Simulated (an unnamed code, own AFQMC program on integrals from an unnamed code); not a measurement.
# GeSO (triplet): quantum Monte Carlo beside coupled cluster at scale of all distances = 2.403, cc-pVDZ

Aim: compute GeSO (triplet) with auxiliary-field quantum Monte Carlo on the same integrals as coupled cluster, and set the energies side by side.

Computed with the unnamed code, Gaussian basis, and an in-house AFQMC program on its integrals; all values are calculated. Level: cc-pVDZ, frozen cores.

To be run: PBE (unrestricted); PBE0 (unrestricted); B3LYP (unrestricted); wB97M-V (unrestricted); B2PLYP (unrestricted); CCSD(T) on UHF; Phaseless AFQMC, CISD trial on UHF; Phaseless AFQMC, single-determinant trial on UHF; Phaseless AFQMC, single-determinant trial on ROHF.

3 further runs of the same task are left out: 1 for a known fault of the program, 2 that didn't finish.

**1. The system**

The geometry derives from a PBE0/def2-TZVP stationary point (not a proven minimum). All distances are scaled together. No spin-orbit coupling is included. The filled d shell of Ge may be among the frozen orbitals whatever the setting's name suggests; the logs give the count.

3 atoms, charge 0, spin multiplicity 3.

Atoms are counted from 1 here; the program's logs count them from 0.

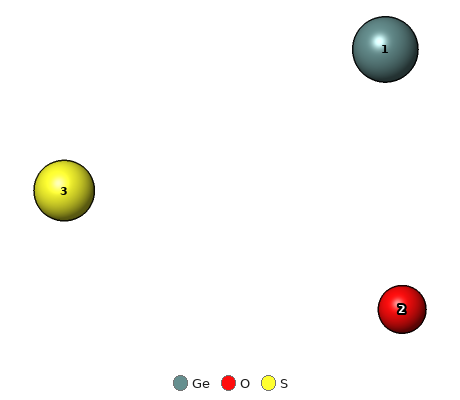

The structure; germanium teal, oxygen red, sulfur yellow; atoms are numbered from 1 in the order of the file.

**2. PBE (unrestricted)**

File in.yaml:

```yaml
crystal:
  periodic: [false, false, false]
  atoms:
    - {symbol: Ge, position_ang: [0.000000, -0.602364, 1.643383]}
    - {symbol: O, position_ang: [0.000000, 3.367356, 0.426097]}
    - {symbol: S, position_ang: [0.000000, -0.315607, -3.935525]}
basis:
  gaussian: {orbitals: cc-pVDZ}
magnetization: {spin_polarized: true, initial_magnetization: 2}
hamiltonian: {xc: {name: PBE}}
output: {orbitals: {seedname: orbitals}}
```

Run with:

```sh
$ dft run in.yaml --threads 1 --pin off --events-out ev --progress --plain --max-ram 1843MiB
```

Output, cut to the lines that bear on the results:

```text
Functional definition: PBE
  name "PBE"
  cite "Perdew, Burke & Ernzerhof, Phys. Rev. Lett. 77, 3865 (1996) doi:10.1103/PhysRevLett.77.3865"
  parent pbe
[...]
651 factors; integrals over basis functions are off by at most 2.0e-4 eV
[...]
mean field -69375.36608888 eV, -2549.4976794543 hartree, gradient 4.3e-6 eV, S^2 3.729494; 21 other end points of the search recorded, 0 dependent functions left out
reference -69375.36612695 eV, -2549.4976808532 hartree; 29, 27 occupied and 30, 32 virtual orbitals, 651 factors
Total energy: -69375.36612695 eV, -2549.4976808532 hartree
```

Wall time 3.4 min (1 thread of Arm Neoverse V1, shared host).

From the report: ⟨S²⟩ of the determinant 3.729 (pure triplet: 2.00). The determinant is far from a pure spin state, so its energy mixes those of several spin states (harmless only where they are near-degenerate, as at dissociation).

**3. PBE0 (unrestricted)**

Changes to in.yaml since step 2:

```diff
@@ -9,3 +9,3 @@
 magnetization: {spin_polarized: true, initial_magnetization: 2}
-hamiltonian: {xc: {name: PBE}}
+hamiltonian: {xc: {name: PBE0}}
 output: {orbitals: {seedname: orbitals}}
```

Launched as before.

Output, cut to the lines that bear on the results:

```text
Functional definition: PBE0
  name "PBE0"
  cite "Adamo & Barone, J. Chem. Phys. 110, 6158 (1999) doi:10.1063/1.478522"
  cite "Perdew, Burke & Ernzerhof, Phys. Rev. Lett. 77, 3865 (1996) doi:10.1103/PhysRevLett.77.3865"
  parent pbe
[...]
651 factors; integrals over basis functions are off by at most 2.0e-4 eV
[...]
mean field -69377.92827093 eV, -2549.5918379080 hartree, gradient 3.7e-6 eV, S^2 3.946135; 10 other end points of the search recorded, 0 dependent functions left out
reference -69377.92830097 eV, -2549.5918390117 hartree; 29, 27 occupied and 30, 32 virtual orbitals, 651 factors
Total energy: -69377.92830097 eV, -2549.5918390117 hartree
```

Wall time 33 s (1 thread of Arm Neoverse V1, shared host).

From the report: ⟨S²⟩ of the determinant 3.946 (pure triplet: 2.00). The determinant is far from a pure spin state, so its energy mixes those of several spin states (harmless only where they are near-degenerate, as at dissociation).

**4. B3LYP (unrestricted)**

Changes to in.yaml since step 3:

```diff
@@ -9,3 +9,2 @@
 magnetization: {spin_polarized: true, initial_magnetization: 2}
-hamiltonian: {xc: {name: PBE0}}
-output: {orbitals: {seedname: orbitals}}
+hamiltonian: {xc: {name: B3LYP}}
```

Launched as before.

Output, cut to the lines that bear on the results:

```text
Functional definition: B3LYP
  name "B3LYP"
  cite "Stephens, Devlin, Chabalowski & Frisch, J. Phys. Chem. 98, 11623 (1994) doi:10.1021/j100096a001"
  cite "Becke, Phys. Rev. A 38, 3098 (1988) doi:10.1103/PhysRevA.38.3098"
  cite "Lee, Yang & Parr, Phys. Rev. B 37, 785 (1988) doi:10.1103/PhysRevB.37.785"
  cite "Vosko, Wilk & Nusair, Can. J. Phys. 58, 1200 (1980) doi:10.1139/p80-159"
[...]
651 factors; integrals over basis functions are off by at most 2.0e-4 eV
[...]
mean field -69392.74713169 eV, -2550.1364209963 hartree, gradient 2.5e-6 eV, S^2 3.871702; 19 other end points of the search recorded, 0 dependent functions left out
reference -69392.74739092 eV, -2550.1364305229 hartree; 29, 27 occupied and 30, 32 virtual orbitals, 651 factors
Total energy: -69392.74739092 eV, -2550.1364305229 hartree
```

Wall time 84 s (1 thread of Arm Neoverse V1, shared host).

From the report: ⟨S²⟩ of the determinant 3.872 (pure triplet: 2.00). The determinant is far from a pure spin state, so its energy mixes those of several spin states (harmless only where they are near-degenerate, as at dissociation).

**5. wB97M-V (unrestricted)**

Changes to in.yaml since step 4:

```diff
@@ -9,2 +9,3 @@
 magnetization: {spin_polarized: true, initial_magnetization: 2}
-hamiltonian: {xc: {name: B3LYP}}
+hamiltonian: {xc: {name: wB97M-V}}
+output: {orbitals: {seedname: orbitals}}
```

The command is unchanged.

Output:

```text
Functional definition: wB97M-V
  name "wB97M-V"
  cite "Mardirossian & Head-Gordon, J. Chem. Phys. 144, 214110 (2016) doi:10.1063/1.4952647"
  cite "Becke, J. Chem. Phys. 107, 8554 (1997) doi:10.1063/1.475007"
  cite "Vydrov & Van Voorhis, J. Chem. Phys. 133, 244103 (2010) doi:10.1063/1.3521275"
  # Of w^i u^j: cxij and so on, Table III.
  parameter omega = 0.3/bohr
  parameter cx = 0.15
  parameter cx01 = 1.007
  parameter cx10 = 0.259
  parameter css00 = 0.443
  parameter css04 = -1.437
  parameter css10 = -4.535
  parameter css20 = -3.390
  parameter css43 = 4.278
  parameter cos00 = 1.000
  parameter cos10 = 1.358
  parameter cos20 = 2.924
  parameter cos21 = -8.812
  parameter cos60 = -1.390
  parameter cos61 = 9.142
  parameter b = 6.0
  parameter c = 0.01
  gx(w, u) = 1 - cx + cx01*u + cx10*w
  gss(w, u) = css00 + css04*u^4 + css10*w + css20*w^2 + css43*w^4*u^3
  gos(w, u) = cos00 + cos10*w + (cos20 + cos21*u)*w^2 + (cos60 + cos61*u)*w^6
  exchange = spin_sum(e_x_unif_sr(omega)*gx(b97_w, b97_u_x)) + cx*exact_x_sr(omega) + exact_x_lr(omega)
  correlation = spin_sum(e_c_pw_mod_same_spin*gss(b97_w, b97_u_same))
      + integral(e_c_pw_mod_opposite_spin*gos(b97_w_opposite, b97_u_opposite)) + vv10(b, c)
651 factors; integrals over basis functions are off by at most 2.0e-4 eV
158 factors; integrals over basis functions are off by at most 8.7e-5 eV
mean field evaluation 1: about -69351.7260 eV, gradient 5.8e1 eV
mean field evaluation 2: about -68938.1882 eV, gradient 7.1e1 eV
mean field evaluation 4: about -69179.4710 eV, gradient 8.2e1 eV
mean field evaluation 8: about -69376.1789 eV, gradient 3.4e1 eV
mean field evaluation 16: about -69385.5519 eV, gradient 3.3e-1 eV
mean field evaluation 32: about -69385.5630 eV, gradient 9.0e-5 eV
mean field evaluation 64: about -69379.0024 eV, gradient 1.3e1 eV
mean field evaluation 96: about -69386.7475 eV, gradient 1.7e-4 eV
mean field evaluation 128: about -69386.7461 eV, gradient 1.1e-2 eV
mean field evaluation 160: about -69386.7465 eV, gradient 6.0e-4 eV
Error: SIGTERM received: run cancelled behind 176 evaluations of the mean field
```

Wall time 5 min (1 thread of Arm Neoverse V1, shared host).

The run was cut at its time limit; it gives no energy for the table.

**6. B2PLYP (unrestricted)**

Changes to in.yaml since step 5:

```diff
@@ -9,3 +9,3 @@
 magnetization: {spin_polarized: true, initial_magnetization: 2}
-hamiltonian: {xc: {name: wB97M-V}}
-output: {orbitals: {seedname: orbitals}}
+hamiltonian: {xc: {name: B2PLYP}}
+correlation: {electrons: outside_noble_gas}
```

The command is unchanged.

Output, cut to the lines that bear on the results:

```text
Functional definition: B2PLYP
  name "B2PLYP"
  cite "Grimme, J. Chem. Phys. 124, 034108 (2006) doi:10.1063/1.2148954"
  cite "Becke, Phys. Rev. A 38, 3098 (1988) doi:10.1103/PhysRevA.38.3098"
  cite "Lee, Yang & Parr, Phys. Rev. B 37, 785 (1988) doi:10.1103/PhysRevB.37.785"
[...]
651 factors; integrals over basis functions are off by at most 2.0e-4 eV
[...]
mean field -69372.52231632 eV, -2549.3931727402 hartree, gradient 6.3e-9 eV, S^2 4.007384; 13 other end points of the search recorded, 0 dependent functions left out
20 core orbitals not correlated: weight in the atoms' cores, before any rotation towards them, 1.000 or more for the frozen orbitals, at most 0.000 for the correlated occupied ones
reference -69372.52248399 eV, -2549.3931789019 hartree; 9, 7 occupied and 30, 32 virtual orbitals, 651 factors
second order -7.45861223 eV of doubles, -0.00000000 eV of singles
Total energy: -69374.53630929 eV, -2549.4671856168 hartree
```

It took 1.9 min on 1 thread of Arm Neoverse V1, shared host.

From the report: ⟨S²⟩ of the determinant 4.007 (pure triplet: 2.00). The determinant is far from a pure spin state, so its energy mixes those of several spin states (harmless only where they are near-degenerate, as at dissociation).

**7. CCSD(T) on UHF**

Changes to in.yaml since step 6:

```diff
@@ -9,3 +9,2 @@
 magnetization: {spin_polarized: true, initial_magnetization: 2}
-hamiltonian: {xc: {name: B2PLYP}}
-correlation: {electrons: outside_noble_gas}
+correlation: {method: ccsd_t, electrons: outside_noble_gas, hamiltonian_folder: ham}
```

Launched as before.

Output, cut to the lines that bear on the results:

```text
Functional definition: HF
  name "HF"
  cite "Fock, Z. Phys. 61, 126 (1930) doi:10.1007/BF01340294"
  parent pbe
[...]
651 factors; integrals over basis functions are off by at most 2.0e-4 eV
[...]
mean field -69323.24259404 eV, -2547.5821763495 hartree, gradient 4.7e-9 eV, S^2 4.019751; 60 other end points of the search recorded, 0 dependent functions left out
determinant -69323.24259404 eV, -2547.5821763495 hartree, with singles and doubles -69330.76066299 eV, -2547.8584602876 hartree
determinant -69323.24124876 eV, -2547.5821269114 hartree, with singles and doubles -69330.75913851 eV, -2547.8584042639 hartree
determinant -69323.24115635 eV, -2547.5821235152 hartree, with singles and doubles -69330.75874950 eV, -2547.8583899679 hartree
determinant -69323.23790411 eV, -2547.5820039977 hartree, with singles and doubles -69330.75637652 eV, -2547.8583027625 hartree
[...]
determinant -69323.19118377 eV, -2547.5802870570 hartree, with singles and doubles -69330.70785275 eV, -2547.8565195468 hartree
determinant -69323.19082981 eV, -2547.5802740490 hartree, with singles and doubles -69330.70962195 eV, -2547.8565845637 hartree
determinant -69323.18323573 eV, -2547.5799949717 hartree, with singles and doubles -69330.70231586 eV, -2547.8563160700 hartree
determinant -69323.18185242 eV, -2547.5799441361 hartree, with singles and doubles -69330.70129964 eV, -2547.8562787244 hartree
20 core orbitals not correlated: weight in the atoms' cores, before any rotation towards them, 1.000 or more for the frozen orbitals, at most 0.000 for the correlated occupied ones
reference -69323.24259404 eV, -2547.5821763495 hartree; 9, 7 occupied and 30, 32 virtual orbitals, 651 factors
second order -6.15758060 eV of doubles, -0.00000000 eV of singles
cycle   1  -7.51798186 eV  change    2.3e-6 eV  update   8.0e-6
perturbative correction -0.07176108 eV, -0.0026371710 hartree
Total energy: -69330.83233698 eV, -2547.8610942579 hartree
```

Wall time 4.4 min (1 thread of Arm Neoverse V1, shared host).

From the report: ⟨S²⟩ of the determinant 4.020 (pure triplet: 2.00); correlation -7.5897 eV; T1 0.006; largest double amplitude 0.09. The determinant is far from a pure spin state, so its energy mixes those of several spin states (harmless only where they are near-degenerate, as at dissociation).

This run also writes the integrals to the folder ham.

[end of part 1 of 2]
